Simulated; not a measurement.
# Si_F in MgF2 (P4_2/mnm), charge 0, part 2 of 2

Aim: the structure, spin and electronic states of Si_F in MgF2 (P4_2/mnm) with charge 0. The model is a cell of 72 host atoms with 1 F taken out and 1 Si put in.

Plane-wave PAW DFT, PBEsol; relaxation and single points of a defect supercell.

So far: The structure; Relaxation, PBEsol.

## 2. Relaxation, PBEsol (continued)

Level of this step: plane-wave PAW DFT, PBEsol; relaxation of all atoms of a defect supercell; PAW set soft_1.

The steps of the relaxation:

```csv
step,energy less that of the first step (eV),largest force component (eV/Å)
1,0.0000,5.7052
2,-3.0826,2.6791
3,-4.4808,0.4443
4,-4.7401,0.2232
5,-4.8360,0.2415
6,-4.9095,0.1628
7,-4.9523,0.0396
8,-4.9539,0.0225
9,-4.9541,0.0029
```

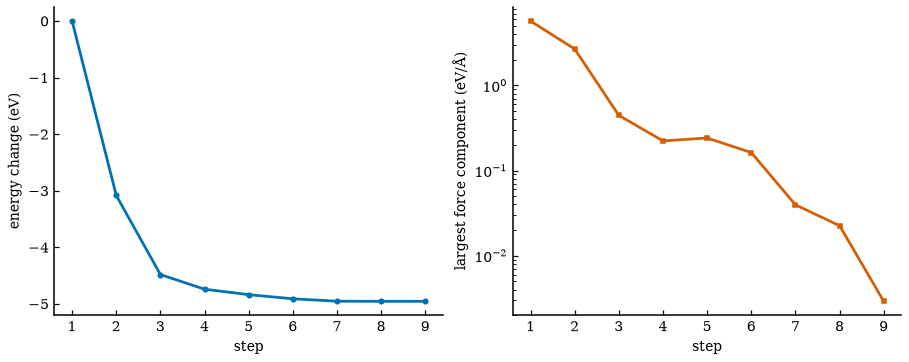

Energy and largest force along the relaxation.

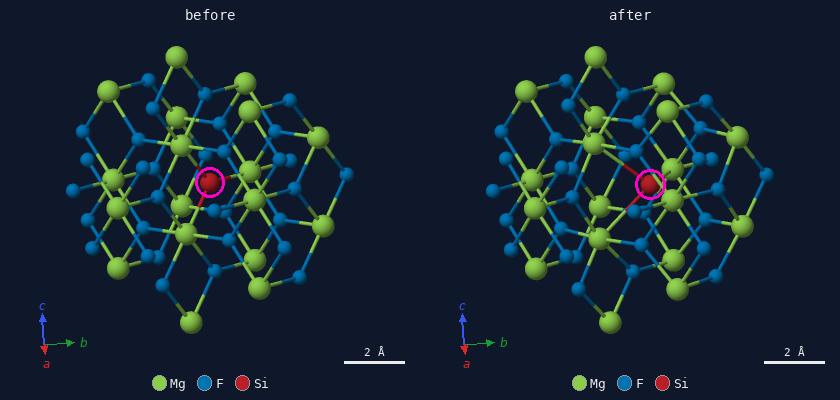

Before and after: the atoms that start within 5 Å of the centre. Si28, which moves most, is ringed if it is among them.

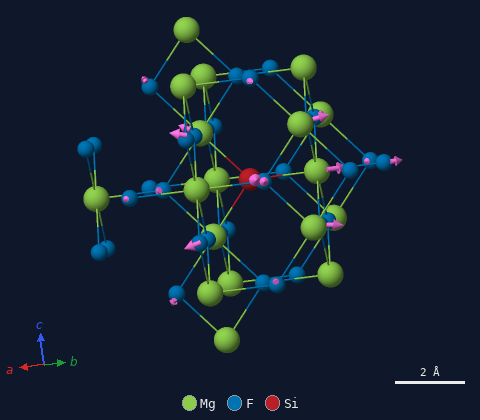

Displacements in the relaxation from the typed sites near the centre, exaggerated, the mean shift taken out; the longest in the cell stands for 0.86 Å.

The atoms that moved most (Å, from the sites as typed, ahead of the random displacement, the mean shift of all atoms taken out):

```csv
atom,dx,dy,dz,length
Si28,0.469,0.725,0.000,0.864
Mg25,-0.408,0.144,0.000,0.433
F65,0.257,-0.229,-0.092,0.356
F71,0.256,-0.229,0.091,0.355
F27,-0.235,0.235,-0.051,0.336
F33,-0.235,0.235,0.051,0.336
Mg62,0.127,-0.196,-0.115,0.260
Mg68,0.126,-0.196,0.115,0.260
```

The largest force component ends at 0.0029 eV/Å, within the tolerance of 0.02 eV/Å. The energy fell by 4.95 eV, counted from the randomly displaced start.

Neighbours of Si28 at the end:

```csv
atom,distance (Å)
Mg25,2.429
Mg68,2.529
Mg62,2.530
F66,2.679
F71,2.699
F33,2.700
F65,2.700
F27,2.700
```

## 3. Single point on the relaxed structure

The relaxed structure is kept and the sampling changed to a 2×2×2 shifted mesh. This run also reports how far each state near the gap is spread, and the spin density at the nuclei.

The sampling is now a 2×2×2 shifted mesh.

q0_M3.point/input.yaml reads:

```yaml
crystal:
  checkpoint: "../q0_M3.relax.run"
  host: checkpoint
basis:
  ecutwfc: 420
  xc_grid: 2
hamiltonian:
  xc: pbesol
  pseudopotentials: { kind: paw, paw: { folder: soft_1 }, xc_functional: pbe }
kpoints:
  mp_grid: { grid: [2, 2, 2], shift: [0.5, 0.5, 0.5] }
magnetization:
  spin_polarized: true
  initial_magnetization: 3
  spin_locking: { lock_magnetization: hard }
scf:
  occupations: { method: fermi_dirac, width: 0.01 }
  max_iter: 100
output:
  forces: true
  eigenvalues: true
  charged_corrections:
    epsilon: [2.03, 2.03, 2.06]
    static_epsilon: [5.73, 5.73, 4.84]
    defect_position: [0.401731, 0.598269, 0.5]
  eigenstates: { localisation: true }
  populations: true
  efg: {}
checkpoint:
  read: "../q0_M3.relax.run"
  write: "../q0_M3.point.run"
  compress: false
  write_wavefunctions: false
  write_every: 100000
```

On the command line:

```
dft run input.yaml --threads 4 --pin off --max-ram 15073MiB --backend cpu --events-out ev --progress --plain --runs-dir out
```

Numbers of over 12 decimals in the logs are rounded to 6 here.

What it wrote:

```text
[...]
crystal.checkpoint: the structure is that of <dir>, a `relax` run, at its step 9: its result, under pbesol at a charge of 0 e; 72 atoms read, 0 with a starting moment; crystal.structure_sha256 for this input is
[...]
Crystal: 72 atoms, lattice volume = 791.292 Å³
Basis set: ecut = 420 eV, 15483 PW (Γ), exchange–correlation on 128×128×128 points (8 copies of the dense FFT grid, shifted against one another)
Bands: 360, of which v1, the nominal top of the filled ones, is band 287 counted from 1 (286 counted from 0)
Symmetry: 1 space group operations
[...]
k-points: 4 of 8 (time reversal used)
[...]
Starting moments: Σ|m| = 3 μB on 72 of 72 sites; this step starts from the density that it was given
[...]
iter 1 solved again at ethr=4.62e-8 eV; its pass at ethr=3.10e-3 eV (dr2=2.65e-4 eV) is discarded
[...]
SCF iter   5: F=-84242.716351 eV  HF=-84242.716351 eV  |F-HF|=1.46e-10  |Δ(HF+E_count)|=   5.47e-9  Δρ=1.94e-7 (↑1.94e-7 ↓1.78e-7)  dr2=5.39e-10  dr2_m=9.27e-11  M=3.000 μB ∫|m|=3.029 μB  ethr=1.17e-12  ⟨swp⟩=3.2  Hψ=6300  notcnv=0
SCF 1 converged in 5 iterations: F = -84242.716351 eV  dr2 = 5.39e-10
[...]
SCF converged after 5 iterations
Magnetization: 3.0000 μB (288.0000 up, 285.0000 down)
Absolute magnetization: 3.0225 μB (∫|ρ↑−ρ↓|, with the PAW one-centre terms)
[...]
Per-site moments (μB) at R_I (Å): [(0.000168647, 0.817157), (2.9968945323430803e-5, 0.811691), (0.000347907, 0.823735), [... 69 left out ...]
Free energy (F): -84242.716351 eV
[...]
Internal energy: -84242.716351 eV  (E = F + TS)
E sigma→0 (E₀):  -84242.716351 eV
Fermi energy:    7.480012 (↑ 8.450433, ↓ 5.637760) eV
[...]
--- Forces (eV/Å), atoms counted from 1 ---
  atom   1  Mg     0.00016000    -0.00225427    -0.00191747
  atom   2  Mg    -0.00023049     0.00173229    -0.00001777
  [... 6 atoms left out ...]
  atom   9  F     -0.00081475     0.00020675     0.00032781
  [... 5 atoms left out ...]
  atom  15  F     -0.00013383     0.00080260    -0.00082146
  [... 9 atoms left out ...]
  atom  25  Mg     0.00189457     0.00008754    -0.00049582
  [... 2 atoms left out ...]
  atom  28  Si     0.00160817    -0.00143867    -0.00136757
  atom  29  F     -0.00121130    -0.00082525     0.00000765
  [... 5 atoms left out ...]
  atom  35  F     -0.00037846    -0.00060160    -0.00009140
  [... 12 atoms left out ...]
  atom  48  F     -0.00094298     0.00298838     0.00015057
  [... 13 atoms left out ...]
  atom  62  Mg    -0.00132981    -0.00092426     0.00054396
  [... 5 atoms left out ...]
  atom  68  Mg     0.00002331    -0.00097941     0.00012311
  [... 2 atoms left out ...]
  atom  71  F      0.00130524    -0.00046438    -0.00099645
  [... 1 atom left out ...]
  max |Σ_I F_I| component: 1.00e-5 eV/Å
--- PAW observables at the nuclei: V_zz in 10²¹ V/m², potentials from the cell's mean, atoms counted from 1 ---
  [... 16 lines on atoms farther from the defect left out ...]
  atom   9  F  V_zz =    -5.011061   η = 0.3399   by run symmetry: allowed
            electrostatic potential = -735.665688 V   contact ρ = 3114.812714 e/Å³   contact ρ_s (e/Å³): all electrons +0.171490, valence +0.191693
  [... 10 lines on atoms farther from the defect left out ...]
  atom  15  F  V_zz =    -5.010160   η = 0.3393   by run symmetry: allowed
[...]
atom  25  Mg V_zz =    -1.622842   η = 0.7406   by run symmetry: allowed
[...]
atom  28  Si V_zz =    +0.726720   η = 0.7942   by run symmetry: allowed
[...]
atom  29  F  V_zz =    -4.922571   η = 0.2288   by run symmetry: allowed
[...]
atom  35  F  V_zz =    -4.922453   η = 0.2291   by run symmetry: allowed
[...]
atom  48  F  V_zz =    -5.212783   η = 0.0325   by run symmetry: allowed
[...]
atom  62  Mg V_zz =    -0.792651   η = 0.9327   by run symmetry: allowed
[...]
atom  68  Mg V_zz =    -0.792490   η = 0.9336   by run symmetry: allowed
[...]
atom  71  F  V_zz =    -4.602160   η = 0.4195   by run symmetry: allowed
[...]
--- Band table (eV; the first three rows and the last of 8) ---
[...]
[... further k-points left out ...]
--- Löwdin populations: 72 sites ---
  site symbol       q [e]    m [muB]
     0     Mg      8.3449     0.0005
     1     Mg      8.3440     0.0002
  [... 6 atoms left out ...]
     8      F      7.7745     0.0065
  [... 5 atoms left out ...]
    14      F      7.7745     0.0065
  [... 9 atoms left out ...]
    24     Mg      8.3843     0.0309
  [... 2 atoms left out ...]
    27     Si      4.7773     2.4457
    28      F      7.7716     0.0118
  [... 5 atoms left out ...]
    34      F      7.7716     0.0118
  [... 12 atoms left out ...]
    47      F      7.7682     0.0235
  [... 13 atoms left out ...]
    61     Mg      8.3838     0.0344
  [... 5 atoms left out ...]
    67     Mg      8.3838     0.0344
  [... 2 atoms left out ...]
    70      F      7.7469     0.0472
  [... 1 atom left out ...]
  spilling = 0.004396 (of n_electrons = 573.000000)
```

It took 3 min on 4 threads of Intel Xeon Platinum 8259CL at 2.50GHz (Skylake/Cascade Lake), shared host; peak memory 5.4 GiB; 11 min of CPU time.

In the SCF lines HF is the Harris–Foulkes energy and dr2 the Hartree energy of the density residual, in eV; the loop may stop once dr2 is under the threshold and the program's other checks hold. Hψ counts applications of the Hamiltonian.

Under PBEsol at a 2×2×2 shifted mesh the largest force component on this structure is 0.00 eV/Å.

States next to the filling edge at the first k-point, on the run's own zero (eigenstates.tsv). The participation number counts the atoms that a state is spread over, of 72; bands count from 0.

```csv
spin,band,energy (eV),occupation,participation,largest share on,share
down,279,2.004,1.00,27.1,F63,0.10
down,280,2.027,1.00,30.2,F58,0.09
down,281,2.054,1.00,29.4,F36,0.08
down,282,2.109,1.00,26.3,F70,0.08
down,283,2.239,1.00,35.5,F23,0.06
down,284,3.174,1.00,4.5,Si28,0.44
down,285,8.107,0.00,4.1,Si28,0.46
down,286,8.395,0.00,3.8,Si28,0.50
down,287,8.516,0.00,3.6,Si28,0.51
down,288,10.131,0.00,65.4,Si28,0.04
down,289,11.276,0.00,54.3,F45,0.03
up,282,2.091,1.00,25.4,F70,0.08
up,283,2.192,1.00,36.6,F24,0.06
up,284,2.353,1.00,13.5,Si28,0.15
up,285,6.515,1.00,3.7,Si28,0.49
up,286,6.780,1.00,3.1,Si28,0.55
up,287,6.859,1.00,3.1,Si28,0.55
up,288,10.053,0.00,69.1,Si28,0.02
up,289,11.198,0.00,54.8,F60,0.03
up,290,11.243,0.00,57.9,F57,0.03
up,291,11.342,0.00,59.9,F6,0.03
up,292,12.017,0.00,48.2,Si28,0.06
```

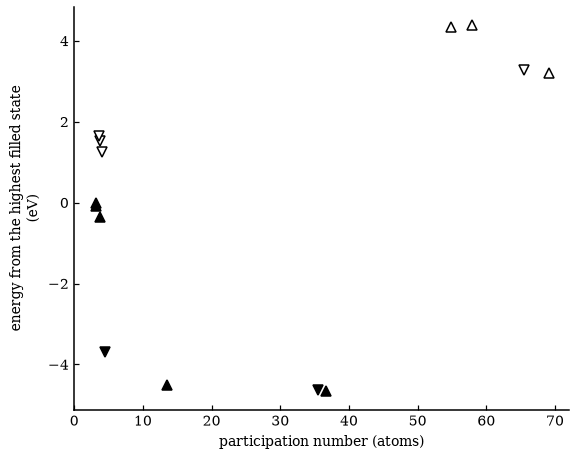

States next to the filling edge at the first k-point: energy against spread. Filled marks are occupied, open marks empty; triangles up and down are the spins.

Under PBEsol at the first k-point of a 2×2×2 shifted mesh, the highest filled state is spin up, spread over 3 of 72 atoms, and the lowest empty one, 1.25 eV above it, is spin down, spread over 4 of 72 atoms.

Löwdin populations of the atoms near the centre, and their excess over far atoms of the same element, which can also hold differences between inequivalent host sites (the log counts sites from 0):

```csv
atom,distance from the centre (Å),electrons,excess
Si28,0.86,4.777,-
Mg68,2.24,8.384,0.039
Mg62,2.24,8.384,0.039
Mg25,2.39,8.384,0.040
F48,2.66,7.768,-0.008
F15,2.86,7.775,-0.002
F9,2.86,7.775,-0.002
F35,2.91,7.772,-0.004
```

The largest moments in the atoms' spheres: Si28 0.89, F66 0.05, F71 0.05, F65 0.05, F33 0.05, F27 0.05 μB.

Isotropic hyperfine couplings from the contact spin densities (Fermi contact term with core polarisation, no dipolar part), the largest:

```csv
atom,isotope,distance from the centre (Å),contact spin density (e/Å³),A (MHz)
F66,19F,3.54,0.931,193.4
F71,19F,3.05,0.855,177.7
F65,19F,3.05,0.853,177.2
F33,19F,3.09,0.749,155.7
F27,19F,3.09,0.748,155.5
F48,19F,2.66,0.523,108.7
F22,19F,3.07,0.358,74.5
F34,19F,3.06,0.358,74.4
F29,19F,2.92,0.252,52.3
F35,19F,2.91,0.252,52.3
```

From the caveats of place-levels on the PBEsol run of this state at a 2×2×2 shifted mesh, each cut to its opening words:

- charge 0 (3 μB): its displacements don't fall off away from the defect: farther atoms stand 0.058 Å off the host's places
- charge 0 (3 μB): flagged: stability check not made

## 4. Summary of results

```json
{"charge": "0", "total moment": "3.00 μB, locked in the input", "energy over the lowest state of this charge, uncorrected": "0.35 eV", "energy gained in the first finished relaxation of this state as set up": "4.95 eV, from the randomly displaced start", "largest displacement from the ideal sites": "0.86 Å", "neighbours of Si28": "Mg 2.43, Mg 2.53, Mg 2.53, F 2.68, F 2.70, F 2.70, F 2.70, F 2.70 Å", "move of Si28 off its site": "0.86 Å", "highest filled state at the first k-point": "spin up, spread over 3 of 72 atoms", "lowest empty state at the first k-point": "1.25 eV above it, spin down, spread over 4 of 72 atoms", "largest contact hyperfine coupling": "193 MHz (19F, F66)"}
```

At charge 0 the cell relaxes by 4.95 eV from its start (a figure that depends in part on that start) in its first finished relaxation; after the last one (PBEsol) atoms stand up to 0.86 Å from the ideal sites; at the first k-point the highest filled state is spread over 3 of 72 atoms and the lowest empty one lies 1.25 eV above it. place-levels (PBEsol) holds charge 0 at 1 μB (lowest) and 3 μB (0.35 eV over the lowest), and puts (+1/0) at 5.60 eV and (0/−1) at 6.10 eV above the valence top, with a gap of 6.89 eV. Another run of this charge, with another spin or start, lies 0.35 eV lower under PBEsol at a 2×2×2 shifted mesh, so this is not the ground state. The energy fell by 4.954 eV from the randomly displaced start; against the sites as typed, Si28 ends farthest off, by 0.86 Å, once the mean shift is taken out. Si28 ends 0.86 Å from where it was put, so the defect's name tells the start alone. Limits: PBEsol makes the gap too small and tends to spread out bound carriers.

[Logs are printed without paths, hosts, clocks, repeated set-up lines and the standing remarks that a program may print on its own settings, such as how far it seeks lower states.]

[Hosts, paths, dates, database ids (printed as entryN), source tags and the programs' standing remarks are cut or masked in the printed files.]

[A defect's name tells the site on which it was built; relaxed atoms can leave that site.]

[For some hosts the program warned that the k-mesh of the response run may be too coarse for force constants and the static dielectric constant; such warnings are not shown here.]
